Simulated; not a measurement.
## Molecular dynamics of MoS2 (charge +1)

MoS2, charge +1, multiplicity 2, computed with ROKS BLYP/def2-SVP.

The geometry comes from this level: PBE-D4/def2-TZVP. Figures and captions count atoms from 1; the log counts them from 0 in places.

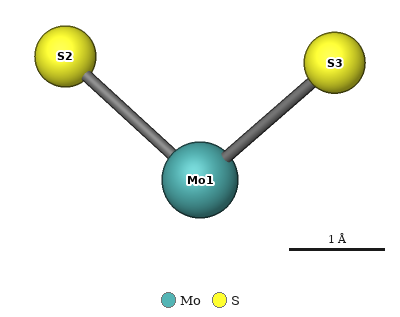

Fig. 1: The input geometry (ball-and-stick view, seen at a tilt; atoms are numbered from 1 in the order of the input). Sticks mark near contacts.

The input
```yaml
crystal:
  periodic: [false, false, false]
  atoms:
    - {symbol: Mo, position_ang: [-0.638783, -0.553252, -0.000676]}
    - {symbol: S, position_ang: [-0.751088, 1.512337, 0.195714]}
    - {symbol: S, position_ang: [1.389871, -0.959085, -0.195038]}
basis:
  gaussian: {orbitals: def2-SVP}
total_charge: 1
magnetization: {spin_polarized: false, initial_magnetization: 1}
hamiltonian: {xc: {name: BLYP}}
md: {timestep: 0.5 fs, n_steps: 15, ensemble: nvt_nose_hoover, temperature: 700, initial_velocities: maxwell_boltzmann, seed: 638}
scf: {omitted_lower_state_checks: [starts]}
```

Machine: 4 threads of Arm Neoverse V1, 23 GiB of memory available, shared host.

Command:
```bash
dft run in.yaml --threads 4 --pin off --events-out ev --progress --plain --max-ram 3916MiB
```

The program's output
```
Functional definition: BLYP
  name "BLYP"
  cite "Becke, Phys. Rev. A 38, 3098 (1988) doi:10.1103/PhysRevA.38.3098"
  cite "Lee, Yang & Parr, Phys. Rev. B 37, 785 (1988) doi:10.1103/PhysRevB.37.785"
  parameter beta = 0.0042
  parameter a = 0.04918
  parameter b = 0.132
  parameter c = 0.2533
  parameter d = 0.349
  exchange = b88_x(beta = beta)
  correlation = lyp_c(a = a, b = b, c = c, d = d)
these checks for a lower state are left out or cut short: starts
713 factors; their error is unknown
mean field evaluation 1: about -23504.1410 eV, gradient 5.5e1 eV
mean field evaluation 2: about -23435.4719 eV, gradient 1.3e2 eV
mean field evaluation 4: about -23470.8279 eV, gradient 1.3e2 eV
mean field evaluation 8: about -23512.2193 eV, gradient 4.1e-1 eV
mean field -23512.17768107 eV, -864.0565926527 hartree, gradient 1.8e-5 eV, S^2 0.750000; 0 other end points of the search recorded, 0 dependent functions left out
the calculation of the forces begins
reference -23512.17799718 eV, -864.0566042698 hartree; 23, 22 occupied and 44, 45 virtual orbitals, 713 factors
md step     0: t =     0.00 fs  T =   700.0 K  F+E_penalty+E_count = -23512.17768107 eV  E_kin = 0.090482 eV  conserved = -23512.08719907 eV  (49 SCF iters)
these checks for a lower state are left out or cut short: starts, cluster_reference, orbital_swaps, neighbouring_geometries, increment
713 factors; their error is unknown
mean field evaluation 16: about -23512.2263 eV, gradient 4.7e-1 eV
mean field -23512.18185859 eV, -864.0567461739 hartree, gradient 1.2e-5 eV, S^2 0.750000; 0 other end points of the search recorded, 0 dependent functions left out
[... from here on the field's lines of each further geometry are left out, up to the last ...]
md step     1: t =     0.50 fs  T =   732.3 K  F+E_penalty+E_count = -23512.18185859 eV  E_kin = 0.094657 eV  conserved = -23512.08720152 eV  (37 SCF iters)
md step     2: t =     1.00 fs  T =   761.0 K  F+E_penalty+E_count = -23512.18557135 eV  E_kin = 0.098368 eV  conserved = -23512.08720350 eV  (38 SCF iters)
md step     3: t =     1.50 fs  T =   785.8 K  F+E_penalty+E_count = -23512.18878420 eV  E_kin = 0.101578 eV  conserved = -23512.08720509 eV  (37 SCF iters)
md step     4: t =     2.00 fs  T =   806.6 K  F+E_penalty+E_count = -23512.19146865 eV  E_kin = 0.104260 eV  conserved = -23512.08720625 eV  (38 SCF iters)
md step     5: t =     2.50 fs  T =   823.1 K  F+E_penalty+E_count = -23512.19360314 eV  E_kin = 0.106392 eV  conserved = -23512.08720698 eV  (37 SCF iters)
md step     6: t =     3.00 fs  T =   835.2 K  F+E_penalty+E_count = -23512.19517296 eV  E_kin = 0.107958 eV  conserved = -23512.08720729 eV  (38 SCF iters)
md step     7: t =     3.50 fs  T =   842.9 K  F+E_penalty+E_count = -23512.19617016 eV  E_kin = 0.108951 eV  conserved = -23512.08720718 eV  (38 SCF iters)
md step     8: t =     4.00 fs  T =   846.1 K  F+E_penalty+E_count = -23512.19659334 eV  E_kin = 0.109369 eV  conserved = -23512.08720669 eV  (38 SCF iters)
md step     9: t =     4.50 fs  T =   844.9 K  F+E_penalty+E_count = -23512.19644745 eV  E_kin = 0.109218 eV  conserved = -23512.08720582 eV  (38 SCF iters)
md step    10: t =     5.00 fs  T =   839.5 K  F+E_penalty+E_count = -23512.19574340 eV  E_kin = 0.108507 eV  conserved = -23512.08720460 eV  (38 SCF iters)
md step    11: t =     5.50 fs  T =   829.8 K  F+E_penalty+E_count = -23512.19449777 eV  E_kin = 0.107255 eV  conserved = -23512.08720307 eV  (38 SCF iters)
md step    12: t =     6.00 fs  T =   816.0 K  F+E_penalty+E_count = -23512.19273233 eV  E_kin = 0.105482 eV  conserved = -23512.08720124 eV  (38 SCF iters)
md step    13: t =     6.50 fs  T =   798.5 K  F+E_penalty+E_count = -23512.19047365 eV  E_kin = 0.103215 eV  conserved = -23512.08719915 eV  (38 SCF iters)
md step    14: t =     7.00 fs  T =   777.4 K  F+E_penalty+E_count = -23512.18775257 eV  E_kin = 0.100486 eV  conserved = -23512.08719679 eV  (38 SCF iters)
the calculation of the forces begins
reference -23512.18492075 eV, -864.0568587062 hartree; 23, 22 occupied and 44, 45 virtual orbitals, 713 factors
these checks for a lower state are left out or cut short: starts
713 factors; their error is unknown
mean field -23512.18460384 eV, -864.0568470602 hartree, gradient 1.6e-5 eV, S^2 0.750000; 0 other end points of the search recorded, 0 dependent functions left out
the calculation of the forces begins
reference -23512.18492075 eV, -864.0568587062 hartree; 23, 22 occupied and 44, 45 virtual orbitals, 713 factors
md step    15: t =     7.50 fs  T =   753.0 K  F+E_penalty+E_count = -23512.18460384 eV  E_kin = 0.097329 eV  conserved = -23512.08719427 eV  (17 SCF iters)
```

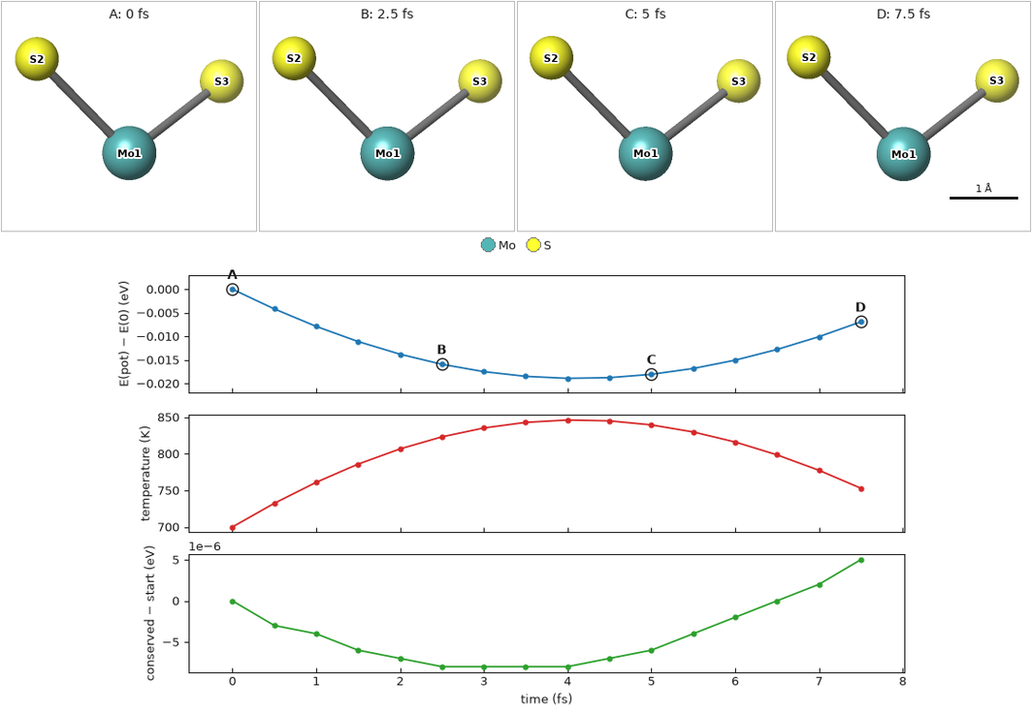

Fig. 2: Frames of the molecular dynamics (ball-and-stick, seen at a tilt) above the curves, on which the letters mark them. The trajectory kept here has 16 frames over 7.5 fs. The temperature starts at 700 K, ranges from 700 to 846 K and averages 813 K over the second half. The potential energy ends 0.007 eV below its first value. The conserved quantity stays within 1.3e-05 eV. After an unweighted best fit of the last frame on the first, the root-mean-square displacement is 0.03 Å.

```
Total energy: -23512.18492075 eV, -864.0568587062 hartree
Atom 0 at    -0.645343    -0.564967    -0.001231 Å, force     0.258116     0.810101     0.053564 eV/Å
Atom 1 at    -0.758416     1.557737     0.200408 Å, force    -0.027556    -0.783971    -0.069089 eV/Å
Atom 2 at     1.416831    -0.969425    -0.198070 Å, force    -0.230560    -0.026131     0.015525 eV/Å
Dipole moment:    -0.471720    -0.426708    -0.002148 e Å
Checks for a lower state left out: starts
```

Trajectory as extended XYZ (Å, eV, eV/Å), 16 frames, from step=0 to step=15
```
3
Properties=species:S:1:pos:R:3:forces:R:3 step=0 time_fs=0.0 energy=-23512.17768 temperature=700.0
Mo   -0.6388   -0.5533   -0.0007   -0.6844  -0.5933  -0.0008
S    -0.7511    1.5123    0.1957   -0.0880   0.7935   0.0789
S     1.3899   -0.9591   -0.1950    0.7724  -0.2002  -0.0781
3
Properties=species:S:1:pos:R:3:forces:R:3 step=1 time_fs=0.5 energy=-23512.18186 temperature=732.3
Mo   -0.6392   -0.5540   -0.0007   -0.6260  -0.4896   0.0041
S    -0.7515    1.5153    0.1960   -0.0835   0.6789   0.0682
S     1.3914   -0.9597   -0.1952    0.7095  -0.1893  -0.0723
3
Properties=species:S:1:pos:R:3:forces:R:3 step=2 time_fs=1.0 energy=-23512.18557 temperature=761.0
Mo   -0.6395   -0.5548   -0.0008   -0.5659  -0.3861   0.0089
S    -0.7520    1.5182    0.1963   -0.0790   0.5642   0.0574
S     1.3931   -0.9603   -0.1954    0.6449  -0.1781  -0.0662
3
Properties=species:S:1:pos:R:3:forces:R:3 step=3 time_fs=1.5 energy=-23512.18878 temperature=785.8
Mo   -0.6400   -0.5556   -0.0008   -0.5045  -0.2831   0.0134
S    -0.7525    1.5213    0.1966   -0.0746   0.4498   0.0467
S     1.3948   -0.9610   -0.1956    0.5791  -0.1667  -0.0601
3
Properties=species:S:1:pos:R:3:forces:R:3 step=4 time_fs=2.0 energy=-23512.19147 temperature=806.6
Mo   -0.6404   -0.5564   -0.0008   -0.4419  -0.1810   0.0179
S    -0.7529    1.5243    0.1969   -0.0703   0.3362   0.0360
S     1.3965   -0.9616   -0.1958    0.5122  -0.1551  -0.0539
3
Properties=species:S:1:pos:R:3:forces:R:3 step=5 time_fs=2.5 energy=-23512.19360 temperature=823.1
Mo   -0.6408   -0.5572   -0.0009   -0.3784  -0.0801   0.0221
S    -0.7534    1.5274    0.1973   -0.0660   0.2236   0.0254
S     1.3982   -0.9623   -0.1960    0.4445  -0.1434  -0.0475
3
Properties=species:S:1:pos:R:3:forces:R:3 step=6 time_fs=3.0 energy=-23512.19517 temperature=835.2
Mo   -0.6412   -0.5580   -0.0009   -0.3143   0.0193   0.0262
S    -0.7539    1.5305    0.1976   -0.0618   0.1124   0.0150
S     1.4000   -0.9630   -0.1962    0.3761  -0.1316  -0.0412
3
Properties=species:S:1:pos:R:3:forces:R:3 step=7 time_fs=3.5 energy=-23512.19617 temperature=842.9
Mo   -0.6417   -0.5588   -0.0010   -0.2497   0.1169   0.0300
S    -0.7544    1.5336    0.1979   -0.0577   0.0029   0.0047
S     1.4019   -0.9637   -0.1964    0.3074  -0.1198  -0.0347
3
Properties=species:S:1:pos:R:3:forces:R:3 step=8 time_fs=4.0 energy=-23512.19659 temperature=846.1
Mo   -0.6421   -0.5596   -0.0010   -0.1849   0.2125   0.0337
S    -0.7549    1.5367    0.1982   -0.0536  -0.1046  -0.0053
S     1.4037   -0.9644   -0.1966    0.2385  -0.1079  -0.0283
3
Properties=species:S:1:pos:R:3:forces:R:3 step=9 time_fs=4.5 energy=-23512.19645 temperature=844.9
Mo   -0.6426   -0.5604   -0.0010   -0.1201   0.3059   0.0371
S    -0.7554    1.5398    0.1985   -0.0496  -0.2099  -0.0152
S     1.4056   -0.9651   -0.1968    0.1698  -0.0960  -0.0219
3
Properties=species:S:1:pos:R:3:forces:R:3 step=10 time_fs=5.0 energy=-23512.19574 temperature=839.5
Mo   -0.6431   -0.5612   -0.0011   -0.0555   0.3969   0.0404
S    -0.7559    1.5428    0.1989   -0.0457  -0.3128  -0.0249
S     1.4074   -0.9658   -0.1970    0.1012  -0.0841  -0.0155
3
Properties=species:S:1:pos:R:3:forces:R:3 step=11 time_fs=5.5 energy=-23512.19450 temperature=829.8
Mo   -0.6435   -0.5620   -0.0011    0.0087   0.4853   0.0434
S    -0.7564    1.5459    0.1992   -0.0419  -0.4129  -0.0343
S     1.4093   -0.9665   -0.1972    0.0332  -0.0723  -0.0091
3
Properties=species:S:1:pos:R:3:forces:R:3 step=12 time_fs=6.0 energy=-23512.19273 temperature=816.0
Mo   -0.6440   -0.5628   -0.0011    0.0724   0.5709   0.0462
S    -0.7569    1.5489    0.1995   -0.0382  -0.5103  -0.0434
S     1.4112   -0.9672   -0.1974   -0.0342  -0.0606  -0.0029
3
Properties=species:S:1:pos:R:3:forces:R:3 step=13 time_fs=6.5 energy=-23512.19047 temperature=798.5
Mo   -0.6444   -0.5635   -0.0012    0.1353   0.6536   0.0489
S    -0.7574    1.5519    0.1998   -0.0346  -0.6047  -0.0523
S     1.4131   -0.9680   -0.1976   -0.1007  -0.0490   0.0034
3
Properties=species:S:1:pos:R:3:forces:R:3 step=14 time_fs=7.0 energy=-23512.18775 temperature=777.4
Mo   -0.6449   -0.5642   -0.0012    0.1972   0.7334   0.0513
S    -0.7579    1.5549    0.2001   -0.0310  -0.6959  -0.0608
S     1.4150   -0.9687   -0.1979   -0.1662  -0.0375   0.0095
3
Properties=species:S:1:pos:R:3:forces:R:3 step=15 time_fs=7.5 energy=-23512.18460 temperature=753.0
Mo   -0.6453   -0.5650   -0.0012    0.2581   0.8101   0.0536
S    -0.7584    1.5577    0.2004   -0.0276  -0.7840  -0.0691
S     1.4168   -0.9694   -0.1981   -0.2306  -0.0261   0.0155
```

Summary

```tsv
quantity	value
outcome	finished
mean temperature over the second half	813 K
trajectory	15 steps, 7.5 fs
ensemble	nvt_nose_hoover
temperature in the input	700 K
time step	0.5 fs
potential energy (last step)	−23512.1849 eV
⟨S²⟩ (last step)	0.750
SCF solution under orbital rotations (last step)	stable
largest force (length of the vector) (last step)	0.852 eV/Å
wall time	18 s (CPU time 67 s)
peak memory	0.14 GiB
```

Remarks

So short a trajectory is not equilibrated.
